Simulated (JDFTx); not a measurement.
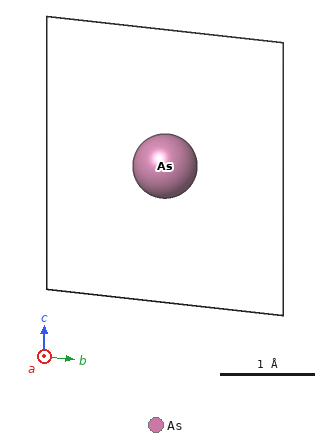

Fig. 1: The structure as given in the input (ball-and-stick view of the cell of the calculation, set on other vectors, along the a axis). An atom can appear more than once, as a periodic image. Near neighbours in the periodic cell (some may lie outside the picture): As has 4 As at 2.58 to 2.60 Å.

**Band-structure run, with input and output: As**

The run: band-structure run of As (1 atom in the cell). Method and program: Kohn-Sham DFT of a periodic cell, r2SCAN, SG15-PBE-1.2, no spin polarisation (JDFTx 1.7.0 (patched build)).

The structure derives from a Materials Project entry.

## Input file
```
lattice \
    5.6304019497    -0.1901377987     0.6118384415 \
   -0.1901377987     4.8811869196     0.4948896411 \
    0.6118384415     0.4948896411     4.8160652188
coords-type Cartesian
ion As     3.0260512963     2.5929693810     2.9613966507 1

ion-species pseudo/As.upf
elec-cutoff 40
elec-ex-corr mgga-x-r2scan mgga-c-r2scan
elec-smearing Fermi 0.0018374661
elec-n-bands 7
electronic-minimize nIterations 30 energyDiffThreshold 1e-06
davidson-band-ratio 1.3
forces-output-coords Cartesian
include path.kpoints
symmetries none
fix-electron-density run.$VAR

dump-name bands.$VAR
dump End Ecomponents EigStats BandEigs Kpoints Forces
```

## File path.kpoints
```
kpoint -0.5000000000 +0.0000000000 +0.0000000000 0.020000000000
kpoint -0.3750000000 +0.0000000000 +0.0000000000 0.020000000000
kpoint -0.2500000000 +0.0000000000 +0.0000000000 0.020000000000
kpoint -0.1250000000 +0.0000000000 +0.0000000000 0.020000000000
kpoint +0.0000000000 +0.0000000000 +0.0000000000 0.020000000000
kpoint +0.0000000000 +0.1000000000 +0.0000000000 0.020000000000
kpoint +0.0000000000 +0.2000000000 +0.0000000000 0.020000000000
kpoint +0.0000000000 +0.3000000000 +0.0000000000 0.020000000000
kpoint +0.0000000000 +0.4000000000 +0.0000000000 0.020000000000
kpoint +0.0000000000 +0.5000000000 +0.0000000000 0.020000000000
kpoint -0.5000000000 +0.5000000000 +0.0000000000 0.020000000000
kpoint -0.4285714286 +0.4285714286 +0.0000000000 0.020000000000
kpoint -0.3571428571 +0.3571428571 +0.0000000000 0.020000000000
kpoint -0.2857142857 +0.2857142857 +0.0000000000 0.020000000000
kpoint -0.2142857143 +0.2142857143 +0.0000000000 0.020000000000
kpoint -0.1428571429 +0.1428571429 +0.0000000000 0.020000000000
kpoint -0.0714285714 +0.0714285714 +0.0000000000 0.020000000000
kpoint +0.0000000000 +0.0000000000 +0.0000000000 0.020000000000
kpoint +0.0000000000 -0.0714285714 -0.0714285714 0.020000000000
kpoint +0.0000000000 -0.1428571429 -0.1428571429 0.020000000000
kpoint +0.0000000000 -0.2142857143 -0.2142857143 0.020000000000
kpoint +0.0000000000 -0.2857142857 -0.2857142857 0.020000000000
kpoint +0.0000000000 -0.3571428571 -0.3571428571 0.020000000000
kpoint +0.0000000000 -0.4285714286 -0.4285714286 0.020000000000
kpoint +0.0000000000 -0.5000000000 -0.5000000000 0.020000000000
kpoint -0.5000000000 -0.5000000000 -0.5000000000 0.020000000000
kpoint -0.4444444444 -0.4444444444 -0.4444444444 0.020000000000
kpoint -0.3888888889 -0.3888888889 -0.3888888889 0.020000000000
kpoint -0.3333333333 -0.3333333333 -0.3333333333 0.020000000000
kpoint -0.2777777778 -0.2777777778 -0.2777777778 0.020000000000
kpoint -0.2222222222 -0.2222222222 -0.2222222222 0.020000000000
kpoint -0.1666666667 -0.1666666667 -0.1666666667 0.020000000000
kpoint -0.1111111111 -0.1111111111 -0.1111111111 0.020000000000
kpoint -0.0555555556 -0.0555555556 -0.0555555556 0.020000000000
kpoint +0.0000000000 +0.0000000000 +0.0000000000 0.020000000000
kpoint +0.0000000000 +0.0000000000 -0.0833333333 0.020000000000
kpoint +0.0000000000 +0.0000000000 -0.1666666667 0.020000000000
kpoint +0.0000000000 +0.0000000000 -0.2500000000 0.020000000000
kpoint +0.0000000000 +0.0000000000 -0.3333333333 0.020000000000
kpoint +0.0000000000 +0.0000000000 -0.4166666667 0.020000000000
kpoint +0.0000000000 +0.0000000000 -0.5000000000 0.020000000000
kpoint -0.5000000000 +0.0000000000 -0.5000000000 0.020000000000
kpoint -0.4375000000 +0.0000000000 -0.4375000000 0.020000000000
kpoint -0.3750000000 +0.0000000000 -0.3750000000 0.020000000000
kpoint -0.3125000000 +0.0000000000 -0.3125000000 0.020000000000
kpoint -0.2500000000 +0.0000000000 -0.2500000000 0.020000000000
kpoint -0.1875000000 +0.0000000000 -0.1875000000 0.020000000000
kpoint -0.1250000000 +0.0000000000 -0.1250000000 0.020000000000
kpoint -0.0625000000 +0.0000000000 -0.0625000000 0.020000000000
kpoint +0.0000000000 +0.0000000000 +0.0000000000 0.020000000000
```

Launch command:
```bash
jdftx -c 1 -i bands.in -o bands.out
```

## Log
```
*************** JDFTx 1.7.0 (patched build) ***************

Input parsed successfully to the following command list (including defaults):
[... the input with its defaults ...]

---------- Initializing the Grid ----------
R =
[       5.6304    -0.190138     0.611838  ]
[    -0.190138      4.88119      0.49489  ]
[     0.611838      0.49489      4.81607  ]
unit cell volume = 128.865
G =
[    1.13427  0.0594121  -0.150204  ]
[  0.0594121    1.30389  -0.141533  ]
[  -0.150204  -0.141533    1.33826  ]
Minimum fftbox size, Smin = [  36  28  28  ]
Chosen fftbox size, S = [  36  28  28  ]

---------- Exchange Correlation functional ----------
Initialized LibXC exchange functional 'Re-regularized SCAN exchange by Furness et al'
Initialized LibXC correlation functional 'Re-regularized SCAN correlation by Furness et al'

---------- Setting up pseudopotentials ----------
Width of ionic core gaussian charges (only for fluid interactions / plotting) set to 0

Reading pseudopotential file 'pseudo/As.upf':
  'As' pseudopotential, 'PBE' functional
  Generated using ONCVPSP code by D. R. Hamann
  5 valence electrons, 0 orbitals, 6 projectors, 602 radial grid points, with lMax = 2
  Core radius for overlap checks: 2.53 bohrs.

Initialized 1 species with 1 total atoms.

Folded 50 k-points by 1x1x1 to 50 k-points.

---------- Setting up k-points, bands, fillings ----------
No reducable k-points.
Computing the number of bands and number of electrons
Calculating initial fillings.
nElectrons:   5.000000   nBands: 7   nStates: 50

----- Setting up reduced wavefunction bases (one per k-point) -----
average nbasis = 1552.420 , ideal nbasis = 1557.105

---------- Setting up ewald sum ----------
Optimum gaussian width for ewald sums = 2.013625 bohr.
Real space sum over 1573 unit cells with max indices [  5  5  6  ]
Reciprocal space sum over 1573 terms with max indices [  6  5  5  ]

---------- Allocating electronic variables ----------
Reading n from file 'run.n' ... done
Reading tau from file 'run.tau' ... done
Initializing wave functions:  (No orbitals for LCAO)  bandwidth-limited random numbers

----------- Band structure minimization -------------
Minimization will be done independently for each quantum number.

---- Minimization of quantum number:     0  [ +0.5000000 +0.0000000 +0.0000000 ]  0.040000000 ----
BandDavidson: Iter:   0  Eband: +0.175104285682671
BandDavidson: Iter:   1  Eband: +0.149079392291383  dEband: -2.602489e-02
BandDavidson: Iter:   2  Eband: +0.145998806570773  dEband: -3.080586e-03
BandDavidson: Iter:   3  Eband: +0.145681784554875  dEband: -3.170220e-04
[... 520 lines of inner loops ...]
BandDavidson: Iter:   5  Eband: +0.136232144766872  dEband: -2.742290e-06
BandDavidson: Iter:   6  Eband: +0.136231634337187  dEband: -5.104297e-07
BandDavidson: Converged (dEband<1.000000e-06)
	FillingsUpdate:  mu: +0.396892596  nElectrons: 5.000000
WARNING: these k-points are no uniform mesh, so that mu and the fillings of partly filled bands are only those of these points: take mu from the calculation that made the density or potential.

Dumping 'bands.eigStats' ...
	eMin: -0.277581 at state 4 ( [ +0.000000 +0.000000 +0.000000 ] spin 0 )
	HOMO: +0.392543 at state 37 ( [ +0.000000 +0.000000 -0.250000 ] spin 0 )
	mu  : +0.396893
	LUMO: +0.402023 at state 6 ( [ +0.000000 +0.200000 +0.000000 ] spin 0 )
	eMax: +1.108469 at state 10 ( [ +0.500000 +0.500000 +0.000000 ] spin 0 )
	HOMO-LUMO gap: +0.009480
	Optical gap  : +0.034338 at state 36 ( [ +0.000000 +0.000000 -0.166667 ] spin 0 )
Done!
```

## Results in brief

```json
{"quantity": "outcome", "value": "converged"}
{"quantity": "space group (tolerance 0.01 Å)", "value": "P-1 (2)"}
{"quantity": "electrons treated", "value": "5"}
{"quantity": "gap on the band path", "value": "0.00 eV"}
{"quantity": "hardware", "value": "1 thread of Arm Neoverse V1, 24 GiB of memory available, shared host"}
{"quantity": "wall time", "value": "12 s"}
{"quantity": "peak memory", "value": "0.08 GiB"}
```

Points of doubt noted for this run: coarse mesh; metagga forces on grid.
